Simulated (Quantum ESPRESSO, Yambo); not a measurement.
Related calculations, starting from WS2 (Tungstenite).

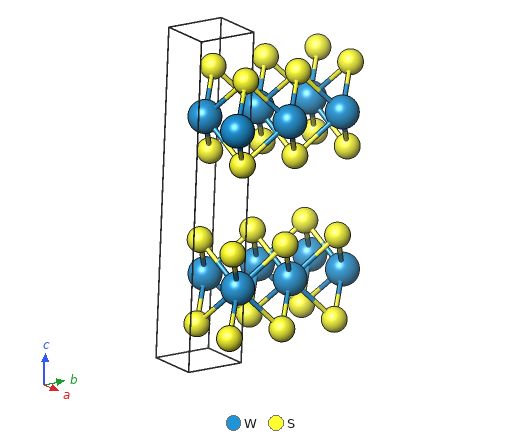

The structure (tungsten blue, sulfur yellow). 2×3×1 cells are drawn.

```xyz
6
Lattice="3.1532 0.0000 0.0000 -1.5766 2.7308 0.0000 0.0000 0.0000 12.3230" Properties=species:S:1:pos:R:3 pbc="T T T"
W     0.0000    1.8205    3.0808
W     1.5766    0.9103    9.2423
S     0.0000    1.8205    7.6711
S     1.5766    0.9103    1.5096
S     0.0000    1.8205   10.8134
S     1.5766    0.9103    4.6519
```

The cell and positions come from the Crystallography Open Database and are kept as given unless a step says otherwise. Spin-orbit coupling is left out unless a run names it.

G0W0 on PBE (6×6×2 mesh, Godby-Needs plasmon pole) with the bands raised and the other setting held. Program: Yambo 5.3.0.

| run | 1000 / bands | G0W0 gap (eV) |
| --- | --- | --- |
| 468 bands, screening to 122.5 eV | 2.137 | 1.363 |
| 342 bands, screening to 122.5 eV | 2.924 | 1.360 |
| 137 bands, screening to 122.5 eV | 7.299 | 1.345 |
| 81 bands, screening to 122.5 eV | 12.35 | 1.346 |
| 51 bands, screening to 122.5 eV | 19.61 | 1.384 |

Fit the values against 1000 / bands by a straight line and predict the withheld run, 231 bands, screening to 122.5 eV (1000 / bands = 4.329). How good is the prediction?

Least squares: the means are x = 8.863 and y = 1.360 eV; Σ(x − x̄)(y − ȳ) = 0.2156 and Σ(x − x̄)² = 210.5, so the slope is 0.001024.

G0W0: 1.351 +0.00102 x eV, with an r.m.s. residual of 0.013 eV. It predicts 1.355 eV; the run gave 1.357 eV, a miss of +0.002 eV, 5 % of the range of the series. The miss is well under the scatter of the fit, which is partly luck.

With all rows in place the slope between neighbours lies between -0.003975 and +0.005273, so the series is no line and its intercept is not to be trusted.

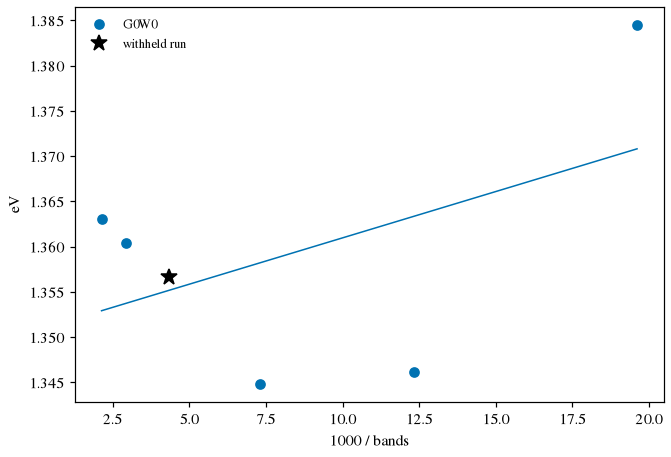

The fit and the withheld run.

Bands and cutoff are coupled, so one setting never gives the basis limit.

Limits: not at the basis limit; no spin-orbit coupling; coarse k mesh.

Wall times in the study that this comes from, which may hold more runs than are used here (PBE, WS2, 6 atoms, k-mesh 6×6×2, cutoff 62 Ry), on shared hosts:

| program | run | bands | screening cutoff | frequencies | hardware | wall time |
| --- | --- | --- | --- | --- | --- | --- |
| Quantum ESPRESSO's pw.x | SCF | – | – | – | 8 MPI ranks of Arm Neoverse V2 | 10 s |
| Quantum ESPRESSO's pw.x | states at fixed density | 468 | – | – | 8 MPI ranks of Arm Neoverse V2 | 2.2 min |

Each time is that of one step. Some steps read the files of earlier runs, which need not all be listed here.

[Paths, hosts, dates, memory and timing lines, banners, echoed tables and standing remarks are left out of the program output.]

[Logs are printed without paths, hosts, clocks, repeated set-up lines and the standing remarks that a program may print on its own settings, such as how far it seeks lower states.]

[Runs of the session that timed out or met a known fault of the program may be left out.]

[Hosts, paths, dates, database ids (printed as entryN), source tags and the programs' standing remarks are cut or masked in the printed files.]

[This study's Quantum ESPRESSO runs used version 7.5.]
